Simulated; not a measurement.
# Al2O3 (R-3c): O_i (8-fold void), q = −2, part 2 of 2

How does the lattice of Al2O3 (R-3c) respond to O_i (8-fold void) at charge −2, and which states lie at the filling edge? The model is a cell of 80 host atoms with 1 O put in.

Plane-wave PAW DFT, PBEsol; relaxation and single points of a defect supercell at fixed charge in a uniform background.

So far: Starting point; Relaxation, PBEsol.

## Step 2: Relaxation, PBEsol (continued)

Level of this step: plane-wave PAW DFT, PBEsol; relaxation of all atoms of a defect supercell at fixed charge in a uniform background.

Step by step:

| step | energy less that of the first step (eV) | largest force component (eV/Å) |
| --- | --- | --- |
| 1 | 0.0000 | 6.9245 |
| 2 | -6.7385 | 4.3314 |
| 3 | -9.2686 | 2.0695 |
| 4 | -9.9283 | 1.0288 |
| 5 | -10.2506 | 0.4546 |
| 6 | -10.4296 | 0.3117 |
| 7 | -10.5564 | 0.3809 |
| 8 | -10.6713 | 0.2150 |
| 9 | -10.7108 | 0.0190 |
| 10 | -10.7108 | 0.0191 |

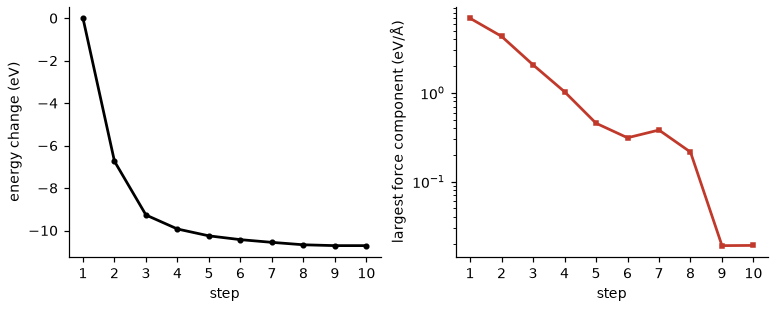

Energy and largest force along the relaxation.

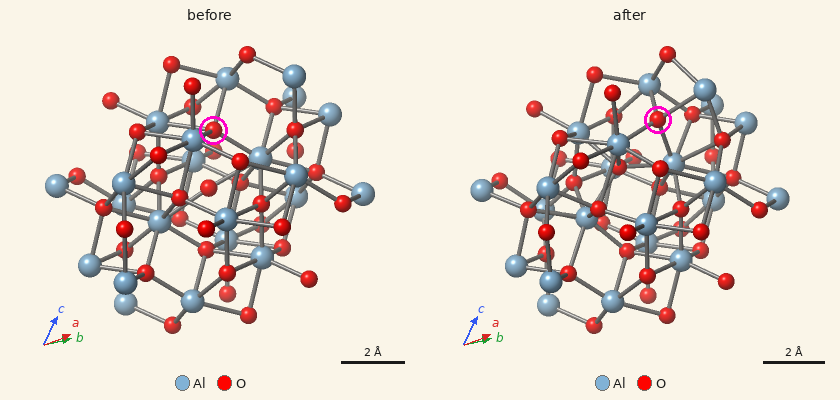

Before and after: the atoms that start within 5 Å of the centre. O47, which moves most, is ringed if it is among them.

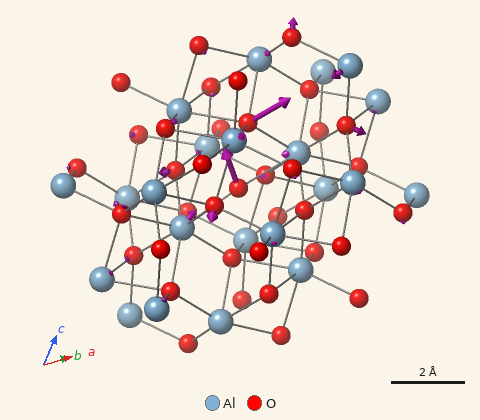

Displacements in the relaxation from the typed sites near the centre, exaggerated, the mean shift taken out; the longest in the cell stands for 1.11 Å.

The atoms that moved most (Å, from the sites as typed, ahead of the random displacement, the mean shift of all atoms taken out):

| atom | dx | dy | dz | length |
| --- | --- | --- | --- | --- |
| O47 | 0.608 | 0.017 | 0.927 | 1.109 |
| O81 | 0.419 | -0.859 | 0.126 | 0.965 |
| O59 | 0.205 | 0.184 | -0.220 | 0.352 |
| O50 | 0.026 | 0.281 | 0.189 | 0.340 |
| O10 | -0.236 | -0.098 | -0.210 | 0.331 |
| Al41 | -0.149 | 0.013 | -0.290 | 0.326 |
| O49 | 0.004 | -0.236 | 0.184 | 0.299 |
| Al12 | 0.059 | -0.106 | 0.267 | 0.293 |

The largest force component ends at 0.0191 eV/Å, within the tolerance of 0.02 eV/Å. The energy fell by 10.71 eV, counted from the randomly displaced start.

Neighbours of O81 at the end:

| atom | distance (Å) |
| --- | --- |
| Al63 | 1.870 |
| Al1 | 1.871 |
| Al44 | 1.910 |
| Al12 | 2.000 |
| O47 | 2.168 |
| O10 | 2.190 |
| O59 | 2.270 |
| O6 | 2.441 |

## Step 3: Single point on the relaxed structure

Defect states can disperse in a cell of this size, so the energy is taken again at a 2×2×2 shifted mesh, on the relaxed structure. This run also reports how far each state near the gap is spread.

The sampling is now a 2×2×2 shifted mesh.

Contents of qm2.point/input.yaml:

```yaml
crystal:
  checkpoint: "../qm2.relax.run"
  host: checkpoint
total_charge: -2
basis:
  ecutwfc: 420
  xc_grid: 2
hamiltonian:
  xc: pbesol
kpoints:
  mp_grid: { grid: [2, 2, 2], shift: [0.5, 0.5, 0.5] }
scf:
  occupations: { method: fermi_dirac, width: 0.01 }
  max_iter: 80
output:
  forces: true
  eigenvalues: true
  charged_corrections:
    epsilon: [3.3, 3.3, 3.26]
    static_epsilon: [9.72, 9.72, 11.81]
    defect_position: [0.494839, 0.495925, 0.009237]
  eigenstates: { localisation: true }
  populations: true
checkpoint:
  read: "../qm2.relax.run"
  write: "../qm2.point.run"
  compress: false
  write_wavefunctions: false
  write_every: 100000
```

Command:

```
> dft run input.yaml --threads 8 --pin off --max-ram 22609MiB --backend cpu --events-out ev --progress --plain --runs-dir out
```

Numbers of over 12 decimals in the logs are rounded to 6 here.

The log of the run:

```text
[...]
crystal.checkpoint: the structure is that of <dir>, a `relax` run, at its step 10: its result, under pbesol at a charge of -2 e; 81 atoms read, 0 with a starting moment; crystal.structure_sha256 for this input is
[...]
Crystal: 81 atoms, lattice volume = 684.980 Å³
Basis set: ecut = 420 eV, 13367 PW (Γ), exchange–correlation on 144×144×144 points (8 copies of the dense FFT grid, shifted against one another)
Bands: 277, of which v1, the nominal top of the filled ones, is band 196 counted from 1 (195 counted from 0)
Symmetry: 1 space group operations
[...]
k-points: 4 of 8 (time reversal used)
[...]
SCF iter   6: F=-44364.638107 eV  HF=-44364.638107 eV  |F-HF|=6.98e-10  |Δ(HF+E_count)|=   7.32e-9  Δρ=1.18e-6  dr2=7.54e-9  ethr=2.55e-11  ⟨swp⟩=9.2  Hψ=4565  notcnv=0
SCF 1 converged in 6 iterations: F = -44364.638107 eV  dr2 = 7.54e-9
[...]
SCF converged after 6 iterations
Free energy (F): -44364.638107 eV
[...]
Internal energy: -44364.638107 eV  (E = F + TS)
E sigma→0 (E₀):  -44364.638107 eV
Fermi energy:    11.524283 eV
[...]
--- Forces (eV/Å), atoms counted from 1 ---
  atom   1  Al     0.00146359    -0.00399508     0.01472205
  atom   2  Al    -0.00106099     0.00418464    -0.02288396
  [... 7 atoms left out ...]
  atom  10  O     -0.00941901     0.00999774     0.00346604
  [... 1 atom left out ...]
  atom  12  Al    -0.00300824     0.00064078    -0.00451465
  [... 15 atoms left out ...]
  atom  28  O      0.00198605     0.01868622     0.00491817
  [... 7 atoms left out ...]
  atom  36  O      0.00201056     0.01761858    -0.00836234
  [... 7 atoms left out ...]
  atom  44  Al    -0.02003443    -0.01002862     0.00269954
  [... 14 atoms left out ...]
  atom  59  O      0.01300650    -0.00888021     0.01363407
  [... 3 atoms left out ...]
  atom  63  Al     0.00395499    -0.01001992     0.00460966
  [... 11 atoms left out ...]
  atom  75  O      0.01334379     0.00471366     0.00778622
  [... 5 atoms left out ...]
  atom  81  O     -0.00334843    -0.01117342     0.03223791
  max |Σ_I F_I| component: 1.06e-6 eV/Å
[...]
F Makov-Payne    = n/a  (the rows are of the electrons' constant alone; dft place-levels tells what screens the charge)
[...]
--- Band table (eV) ---
[...]
[... further k-points left out ...]
--- Löwdin populations: 81 sites ---
  site symbol       q [e]
     0     Al      1.7635
     1     Al      1.7636
  [... 7 atoms left out ...]
     9      O      6.8039
  [... 1 atom left out ...]
    11     Al      1.7402
  [... 15 atoms left out ...]
    27      O      6.7854
  [... 7 atoms left out ...]
    35      O      6.7822
  [... 7 atoms left out ...]
    43     Al      1.7550
  [... 14 atoms left out ...]
    58      O      6.8070
  [... 3 atoms left out ...]
    62     Al      1.7548
  [... 11 atoms left out ...]
    74      O      6.7830
  [... 5 atoms left out ...]
    80      O      6.7981
  spilling = 0.008325 (of n_electrons = 392.000000)
```

Run time: 32 s. Hardware: 8 threads of Arm Neoverse V2, shared host; peak memory 3.7 GiB.

Under PBEsol at a 2×2×2 shifted mesh the largest force component on this structure is 0.03 eV/Å.

From eigenstates.tsv, first k-point; energies on the run's zero. The participation number counts the atoms that a state is spread over, of 81; bands count from 0.

| spin | band | energy (eV) | occupation | participation | largest share on | share |
| --- | --- | --- | --- | --- | --- | --- |
| both | 190 | 7.652 | 2.00 | 33.6 | O79 | 0.06 |
| both | 191 | 7.762 | 2.00 | 23.4 | O35 | 0.11 |
| both | 192 | 7.819 | 2.00 | 24.6 | O57 | 0.10 |
| both | 193 | 8.513 | 2.00 | 7.3 | O50 | 0.20 |
| both | 194 | 8.606 | 2.00 | 7.5 | O59 | 0.20 |
| both | 195 | 9.021 | 2.00 | 4.9 | O47 | 0.31 |
| both | 196 | 14.001 | 0.00 | 78.7 | O25 | 0.02 |
| both | 197 | 15.498 | 0.00 | 75.7 | O25 | 0.02 |
| both | 198 | 16.458 | 0.00 | 48.2 | Al1 | 0.06 |
| both | 199 | 16.567 | 0.00 | 51.8 | Al12 | 0.06 |
| both | 200 | 16.629 | 0.00 | 63.0 | Al63 | 0.03 |

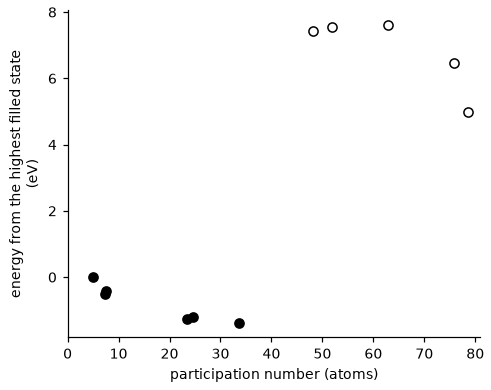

States next to the filling edge at the first k-point: energy against spread. Filled marks are occupied, open marks empty.

Under PBEsol at the first k-point of a 2×2×2 shifted mesh, the highest filled state is spread over 5 of 81 atoms, and the lowest empty one, 4.98 eV above it, is spread over 79 of 81 atoms.

Löwdin populations of the atoms near the centre, and their excess over far atoms of the same element, which can also hold differences between inequivalent host sites (the log counts sites from 0):

| atom | distance from the centre (Å) | electrons | excess |
| --- | --- | --- | --- |
| O81 | 0.97 | 6.798 | 0.009 |
| Al12 | 1.66 | 1.740 | -0.011 |
| Al63 | 1.76 | 1.755 | 0.004 |
| O36 | 2.01 | 6.782 | -0.007 |
| O28 | 2.03 | 6.785 | -0.004 |
| O75 | 2.09 | 6.783 | -0.006 |
| O10 | 2.23 | 6.804 | 0.014 |
| O59 | 2.28 | 6.807 | 0.018 |

From the caveats of place-levels on the PBEsol run of this state at a 2×2×2 shifted mesh, each cut to its opening words:

- charge −2: it parts from the run at its places by a charge that spreads by about 1.8 Å along one vector (1.4 Å or more is wide), by its potential at epsilon [3.3, 3.3, [...]
- charge −2: its alignment with the host at atomic sites is doubtful: the mean over the far sites moves by -0.0835 eV from their farther parts to their nearer, more than [...]
- charge −2: the far atoms show a dipole or second moment of the defect's charge, for which the correction takes or leaves out 0.64 eV: further moments aren't read, and the [...]
- charge −2: its displacements don't fall off away from the defect: farther atoms stand 0.06 Å off the host's places

## Step 4: Summary of results

| Item | Value |
| --- | --- |
| charge | −2 |
| total moment | none, the run has no spin polarisation |
| energy gained in the first finished relaxation of this state as set up | 10.71 eV, from the start as set up |
| largest displacement from the places given at the start | 1.11 Å |
| neighbours of O81 | Al 1.87, Al 1.87, Al 1.91, Al 2.00, O 2.17, O 2.19 Å |
| highest filled state at the first k-point | spread over 5 of 81 atoms |
| lowest empty state at the first k-point | 4.98 eV above it, spread over 79 of 81 atoms |

**Reading.** At charge −2 the cell relaxes by 10.71 eV from its start (a figure that depends in part on that start) in its first finished relaxation; after the last one (PBEsol) atoms stand up to 1.11 Å from the places given at the start; at the first k-point the highest filled state is spread over 5 of 81 atoms and the lowest empty one lies 4.98 eV above it. place-levels (PBEsol) holds charge −2 at 0 μB (lowest) and 2 μB (5.38 eV over the lowest), and puts (−1/−2) at 2.10 eV (no change of the lowest state) above the valence top, with a gap of 6.03 eV. The energy fell by 10.711 eV from the randomly displaced start; against the sites as typed, O47 ends farthest off, by 1.11 Å, once the mean shift is taken out. O81 ends 0.97 Å from where it was put, so the defect's name tells the start alone. Against a neutral run at the same places, place-levels reads the difference in charge as wide (1.83 Å where it is widest against the cell, wide from 1.36 Å); the carrier so read can be that of either run. Keep in mind: PBEsol makes the gap too small and tends to spread out bound carriers.

[Logs are printed without paths, hosts, clocks, repeated set-up lines and the standing remarks that a program may print on its own settings, such as how far it seeks lower states.]

[Hosts, paths, dates, database ids (printed as entryN), source tags and the programs' standing remarks are cut or masked in the printed files.]

[A defect's name tells the site on which it was built; relaxed atoms can leave that site.]

[For some hosts the program warned that the k-mesh of the response run may be too coarse for force constants and the static dielectric constant; such warnings are not shown here.]
